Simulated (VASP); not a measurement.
# LaCo3CuNi: convergence with the SCF solver and SCF threshold, part 5 of 5

A convergence test on LaCo3CuNi: the SCF solver and SCF threshold. The series runs use PBE, on a cell relaxed with PBE. The cell is invented: it takes the structure of a Materials Project entry for LaCuNi4 (space group 187 there), with some of its atoms replaced by other elements, volume scaled by an estimate. It may not be a known or stable phase.

VASP 6.6.1; PBE, spin-polarised from a ferromagnetic start; plane waves and PAW (La, Cu, Ni, Co); invented cell.

Still holding for the runs below: The magnetic state follows from one typed start and may not be the lowest. The k-mesh is coarse for a metal.

So far. Step 16 (SCF threshold: EDIFF = 1E-06): Against the run before the energy stays within 0.01 meV an atom; the pressure moves by -0.06 GPa, after 21 cycles in 36 s. The relaxed cell has a = 4.984, c = 4.079 Å (conventional setting).

**17. SCF threshold: EDIFF = 1E-08**

Input file INCAR:

```
SYSTEM = LaCo3CuNi
PREC = Accurate
ENCUT = 400
EDIFF = 1E-08
NELM = 100
ISMEAR = -1
SIGMA = 0.05
LREAL = .FALSE.
ALGO = Normal
GGA = PE
ISPIN = 2
MAGMOM = 0 0.6 1 2 2 2
LMAXMIX = 6
LORBIT = 11
LWAVE = .FALSE.
LCHARG = .FALSE.
KPAR = 2
ISIF = 2
```

Input file POSCAR:

```
LaCo3CuNi
1.0
    4.9842140932     -0.0000000023      0.0000000000
   -2.4921065505      4.3164554147      0.0000000000
    0.0000000000      0.0000000000      4.0789452858
La Cu Ni Co
1 1 1 3
Direct
    0.6666666700      0.3333333300      0.0000000000
    0.0000000000      0.0000000000      0.0000000000
    0.3333333300      0.6666666700      0.0000000000
    0.6636453550      0.8318226725      0.5000000000
    0.1681773275      0.8318226725      0.5000000000
    0.1681773275      0.3363546450      0.5000000000
```

Input file KPOINTS:

```
Automatic mesh
0
Gamma
5 5 5
0 0 0
```

Potentials, in the order of the species: La, Cu, Ni and Co (PBE family, release 64).

Run with:

```
> mpirun -np 2 vasp_std
```

What it wrote:

```text
[... set-up lines as in an earlier step ...]
 entering main loop
       N       E                     dE             d eps       ncg     rms          rms(c)
[... 19 cycles as in an earlier step ...]
DAV:  20    -0.357014875823E+02    0.27465E-05   -0.10278E-05  4351   0.265E-02    0.722E-03
DAV:  21    -0.357014871369E+02    0.44546E-06   -0.14772E-06  4433   0.159E-02    0.452E-03
DAV:  22    -0.357014869913E+02    0.14560E-06   -0.20211E-07  3955   0.524E-03    0.258E-03
DAV:  23    -0.357014869291E+02    0.62200E-07   -0.42519E-08  2672   0.261E-03    0.167E-03
DAV:  24    -0.357014869655E+02   -0.36442E-07   -0.23397E-08  2137   0.252E-03    0.718E-04
DAV:  25    -0.357014869904E+02   -0.24942E-07   -0.22463E-08  2224   0.136E-03    0.232E-04
DAV:  26    -0.357014869982E+02   -0.77143E-08   -0.71421E-09  1801   0.964E-04
   1 F= -.35701487E+02 E0= -.35672526E+02  d E =-.579214E-01  mag=     3.8840
```

It took 45 s on 2 MPI ranks of Intel Xeon 6975P-C (Granite Rapids), shared host; peak memory 0.5 GiB.

Parts of OUTCAR (step 17):

```text
  Total        0.0167542      0.0167542     -0.0056747      0.0000000     -0.0000000      0.0000000
  in kB        0.3058881      0.3058881     -0.1036047      0.0000000     -0.0000000      0.0000000
  external PRESSURE =       0.1693905 kB  Pullay stress =       0.0000000 kB

 POSITION                                       TOTAL-FORCE (eV/Angst)
 -----------------------------------------------------------------------------------
      2.49211      1.43882      0.00000         0.000000      0.000000     -0.000000
      0.00000      0.00000      0.00000         0.000000      0.000000     -0.000000
      0.00000      2.87764      0.00000         0.000000      0.000000     -0.000000
      1.23476      3.59053      2.03947         0.003447      0.001990      0.000000
     -1.23476      3.59053      2.03947        -0.003447      0.001990      0.000000
      0.00000      1.45186      2.03947        -0.000000     -0.003980     -0.000000
 -----------------------------------------------------------------------------------
    total drift:                               -0.000020      0.000013      0.000000

  FREE ENERGIE OF THE ION-ELECTRON SYSTEM (eV)
  ---------------------------------------------------
  free  energy   TOTEN  =       -35.7014869982 eV

  energy  without entropy=      -35.6435655951  energy(sigma->0) =      -35.67252630

 magnetization (x)
# of ion       s       p       d       f       tot
--------------------------------------------------
    1       -0.007  -0.017  -0.135  -0.027  -0.186
    2       -0.012  -0.040   0.043   0.000  -0.009
    3       -0.014  -0.046   0.334   0.000   0.273
    4       -0.004  -0.025   1.407   0.000   1.378
    5       -0.004  -0.025   1.407   0.000   1.378
    6       -0.004  -0.025   1.407   0.000   1.378
--------------------------------------------------
tot         -0.045  -0.177   4.461  -0.027   4.213

[... 2 parts as in an earlier step ...]

[... 1 further part left out ...]
[key lines of the parts left out:]
E-fermi :   9.1296
```

Against the run before the energy stays within 0.01 meV an atom; the pressure moves by -0.02 GPa, after 26 cycles in 45 s.

**18. The SCF threshold series as a table**

This step: convergence of PBE results with the threshold; plane waves and PAW; invented cell (VASP 6.6.1).

Derived from the runs above.

Differences are taken from the run with EDIFF = 1E-08. Results of the series, by row:

```
      setting     status  energy less the reference (meV/atom)  pressure (GPa)  largest force difference (meV/Å)  moment (μB)  SCF cycles  wall time (s)
 EDIFF = 0.01  converged                              -0.04425          -1.804                             8.305         3.84          13             22
EDIFF = 0.001  converged                               0.03404          0.5021                             3.179        3.885          15             24
EDIFF = 1E-04  converged                              -0.01141          0.7466                             1.444         3.88          17             27
EDIFF = 1E-05  converged                             -0.001255         0.09646                             0.303        3.883          19             33
EDIFF = 1E-06  converged                              -3.17e-5         0.03439                              0.16        3.884          21             36
EDIFF = 1E-08  converged                                     0         0.01694                                 0        3.884          26             45
```

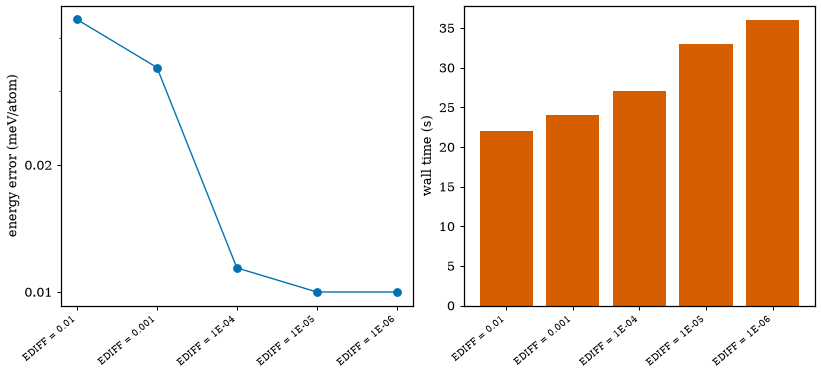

The energy error in size, against the reference run (errors under 0.01 are drawn at 0.01), and the wall time by setting.

**19. Results**

```json
{"fewest SCF cycles": "ALGO = Normal (21)", "most SCF cycles among converged runs": "ALGO = Fast (79)", "spread of the pressure over the SCF solver": "0.581 GPa", "spread of the energy over the SCF solver": "0.00669 meV/atom", "SCF threshold from which the energy stays within 10 meV/atom of the reference": "EDIFF = 0.01", "SCF threshold from which the energy stays within 1 meV/atom of the reference": "EDIFF = 0.01", "SCF threshold from which the pressure stays within 0.2 GPa of the reference": "EDIFF = 1E-05", "spread of the pressure over the SCF threshold": "2.55 GPa", "spread of the energy over the SCF threshold": "0.0783 meV/atom"}
```

In words: All SCF solvers that converged agree within 0.05 meV an atom. No setting beats the 36 s of ALGO = Normal by a fifth or more; the slowest converged run is ALGO = Fast, at 2 min. On a shared host such times are rough. Yet the pressure of ALGO = Fast is +0.37 GPa off: EDIFF tests the energy, which is second order in the error of the density, while the stress is first order. From EDIFF = 0.01 on, the energy stays within 1 meV an atom of the reference, at 49 % of its time. The pressure holds within 0.2 GPa from EDIFF = 1E-05 on. The loosest stop saves 13 of 26 cycles and costs -0.0 meV an atom, -1.82 GPa, 8.3 meV/Å in forces. ALGO = VeryFast, ALGO = Damped and IMIX = 1, AMIX = 0.2 did not converge.

[Lines on the potential files, build, host, timing and source positions are cut from VASP's logs without a mark.]

[Logs are printed without paths, hosts, clocks, repeated set-up lines and the standing remarks that a program may print on its own settings, such as how far it seeks lower states.]

[Hosts, paths, dates, database ids (printed as entryN), source tags and the programs' standing remarks are cut or masked in the printed files.]

[A measured line is paired with the nearest computed mode of its activity, which favours agreement.]

[In band tables of VASP the shares of atoms and orbitals are scaled to a sum of 1 inside the atoms' spheres.]
